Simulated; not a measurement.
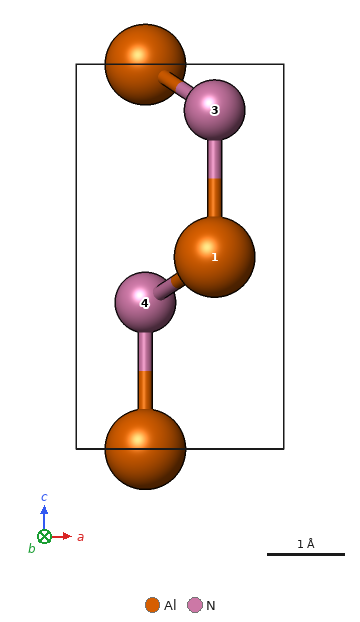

Fig. 1: The structure (ball-and-stick view of the cell of the calculation, along the b axis; atoms are numbered from 1 in the order of the input).

# Run report: AlN, single-point calculation

AlN (P6₃mc, 4 atoms in the cell), computed with DFT, PBE, plane waves, PAW, no spin polarisation.

The structure derives from a Materials Project entry. Figures and captions count atoms from 1; the log counts them from 0 in places.

## The input
```yaml
crystal:
  lattice:
    - [3.1302036629, 0.0, 0.0]
    - [-1.5651018314, 2.7108358911, 0.0]
    - [0.0, 0.0, 5.0180193555]
  atoms:
    - { symbol: Al, position: [0.6666666667, 0.3333333333, 0.4992349453] }
    - { symbol: Al, position: [0.3333333333, 0.6666666667, 0.9992349453] }
    - { symbol: "N", position: [0.6666666667, 0.3333333333, 0.8807650547] }
    - { symbol: "N", position: [0.3333333333, 0.6666666667, 0.3807650547] }
  symmetry: { detect: false }
basis:
  ecutwfc: 420
  ecutrho_ratio: 8
kpoints:
  mp_grid: { grid: [9, 9, 4] }
hamiltonian:
  xc: pbe
scf:
  occupations: { method: gaussian, width: 0.02 }
  mixing: { preconditioner: kerker }
output:
  forces: true
  eigenvalues: true
  stress: true
```

Run on 8 threads of Intel Xeon @ 2.70GHz, 189 GiB of memory available, shared host.

Command:
```bash
dft run input.yaml --threads 8 --pin off --max-ram 14336MiB --backend cpu --events-out ev --progress --plain --runs-dir out
```

## Output
```
Engine: dft, x86_64-unknown-linux-gnu
Pseudopotentials: kind: paw
Pseudopotential: Al, paw, valence charge 3, recommended cutoff 420 eV (normal), Al.paw
Pseudopotential: N, paw, valence charge 5, recommended cutoff 420 eV (normal), N.paw
Functional definition: PBE
  parameter kappa = 0.804
  parameter beta = 0.06672455060314922
  exchange = pbe_x(kappa = kappa, mu = beta*pi^2/3)
  correlation = pbe_c(beta = beta)
Crystal: 4 atoms, lattice volume = 42.580 Å³
Basis set: ecut = 420 eV, 833 PW (Γ), exchange–correlation on 60×60×96 points (8 copies of the dense FFT grid, shifted against one another)
Bands: 12, of which v1, the nominal top of the filled ones, is band 8 counted from 1 (7 counted from 0)
Symmetry: 1 space group operations
k-points: 163 of 324 (time reversal used)
Non-local potential: Al, projectors of the file, l = 0: 2, l = 1: 2, l = 2: 1
Non-local potential: N, projectors of the file, l = 0: 2, l = 1: 2, l = 2: 1
PAW form: soft (Blöchl's): semilocal exchange-correlation on the pseudo side does not see the compensation charge
PAW one-centre angular grid: Al, 110 points (default); XC on 64 Gauss nodes
PAW one-centre angular grid: N, 110 points (default); XC on 64 Gauss nodes
Initial density: superposition of atomic densities (neutral atoms: chi_scale 0, normalization atom), corrected by the library's trained network
Initial wavefunctions: pseudopotential atomic-orbital guess
Functional: x = pbe(κ = 0.804, μ = 0.2195149727645171), c = pbe(β = 0.06672455060314922)
SCF iter   1: F=—  HF=-1848.507487 eV  |F-HF|=—  |Δ(HF+E_count)|=         —  Δρ=8.40e-4  dr2=1.31e-4  ethr=1.77e-3  ⟨swp⟩=6.2  Hψ=13396  notcnv=0
SCF iter   2: F=—  HF=-1848.507784 eV  |F-HF|=—  |Δ(HF+E_count)|=   2.97e-4  Δρ=4.62e-4  dr2=3.51e-5  ethr=8.22e-7  ⟨swp⟩=2.3  Hψ=4640  notcnv=0
SCF iter   3: F=—  HF=-1848.507874 eV  |F-HF|=—  |Δ(HF+E_count)|=   9.06e-5  Δρ=8.18e-5  dr2=2.28e-6  ethr=2.19e-7  ⟨swp⟩=2.7  Hψ=3451  notcnv=0
SCF iter   4: F=—  HF=-1848.507876 eV  |F-HF|=—  |Δ(HF+E_count)|=   1.37e-6  Δρ=2.68e-5  dr2=1.76e-7  ethr=1.42e-8  ⟨swp⟩=3.0  Hψ=3684  notcnv=0
iter 5 did not close the SCF: its close was put off for the readings that it lacked (scf_convergence_deferred on its scf_iter line)
SCF iter   5: F=-1848.507876 eV  HF=-1848.507876 eV  |F-HF|=3.28e-9  |Δ(HF+E_count)|=   1.26e-7  Δρ=6.57e-6  dr2=1.18e-8  ethr=1.10e-9  ⟨swp⟩=2.8  Hψ=3520  notcnv=0
SCF iter   6: F=-1848.507876 eV  HF=-1848.507876 eV  |F-HF|=5.16e-10  |Δ(HF+E_count)|=  1.15e-10  Δρ=1.74e-6  dr2=1.23e-9  ethr=7.38e-11  ⟨swp⟩=1.9  Hψ=5900  notcnv=0
SCF 1 converged in 6 iterations: F = -1848.507876 eV  dr2 = 1.23e-9
  greatest PAW one-centre occupation: 0.787 electrons in one spin orbital (limit 2), on the N atom at site 2 (counted from 0), in its partial waves of l = 0
SCF converged after 6 iterations
Free energy (F): -1848.507876 eV
Harris-Foulkes:  -1848.507876 eV  (|F-HF|=5.16e-10)
Internal energy: -1848.507876 eV  (E = F + TS)
E sigma→0 (E₀):  -1848.507876 eV
Fermi energy:    8.960291 eV
--- Per-component energies (eV) ---
  E_band       = 27.854943
  E_kinetic    = 317.322466
  E_local      = -451.605082  (includes V_loc(G=0)·N_el)
  E_nonlocal   = 110.503557
  E_hartree    = 156.641006
  E_xc         = -203.250381
  E_vxc        = -215.380392  (∫ρ·V_xc dr)
  E_paw        = -1190.066847  (= ΣΔE_a)
  E_vpaw       = -46.267497  (= ΣTr[D̂ρ^β])
  E_aug_tail   = 0.000002  (compensation charges beyond the density's cutoff)
  E_ewald      = -588.052597
  E_smearing   = -0.000000  (= −TS)
  E_closure    = 0.000000  (closes the sum)
  Σ components = -1848.507876   (vs F -1848.507876, Δ=0.00e0)
--- Forces (eV/Å), atoms counted from 1 ---
  atom   1  Al    -0.00000016     0.00000883    -0.00040909
  atom   2  Al     0.00000008    -0.00000887    -0.00041283
  atom   3  N     -0.00000028     0.00000592     0.00041156
  atom   4  N      0.00000018    -0.00000592     0.00041250
  max |Σ_I F_I| component: 2.13e-6 eV/Å
--- Stress (GPa, compression-positive) ---
        0.005031       0.000001      -0.000000
        0.000001       0.005052      -0.000000
       -0.000000      -0.000000       0.006975
  P = ⅓ Tr σ = 0.0057 GPa (0.057 kbar)
--- Band table (eV; the first three rows and the last of 163) ---
  k-point 0: bands = ["-8.1119", "-6.0340", "1.0473", "6.1012", "6.1012", "6.7406", "6.7406", "6.9432", "10.9773", "13.4569", "17.3963", "17.9791"]
  k-point 1: bands = ["-7.8812", "-6.4497", "1.8231", "5.7408", "6.1900", "6.1900", "6.6425", "6.6425", "11.9478", "13.5708", "17.0663", "17.9512"]
  k-point 2: bands = ["-7.2487", "-7.2487", "3.6467", "3.6467", "6.4118", "6.4118", "6.4118", "6.4118", "13.2502", "13.2502", "17.1194", "17.1194"]
  k-point 162: bands = ["-6.3571", "-5.6264", "1.8106", "2.5472", "4.1172", "4.8233", "5.5793", "6.1313", "12.5803", "13.5706", "15.6009", "16.8084"]
```

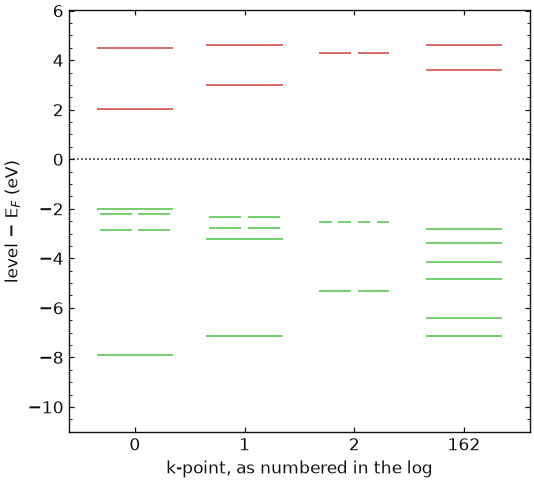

Fig. 2: Kohn–Sham levels near the Fermi level (dotted) at the few k-points that the log prints; levels within 0.02 eV of each other stand side by side. Among these points the highest filled and lowest empty levels are 4.03 eV apart, which is the gap on the mesh.

## Key numbers

- outcome: converged
- space group (tolerance 0.01 Å): P6₃mc (186)
- electrons treated: 16
- free energy: −1848.5079 eV
- Fermi energy: 8.960 eV
- gap on the k-point mesh: 4.03 eV
- pressure: 0.01 GPa
- largest force (length of the vector): under 0.001 eV/Å
- wall time: 1.5 s (CPU time 8.5 s)
- peak memory: 0.48 GiB

## Notes

Settings chosen away from the usual ones: crystal.symmetry set to {"detect": false}; basis.ecutrho_ratio set to 8; scf.mixing.preconditioner set to kerker.
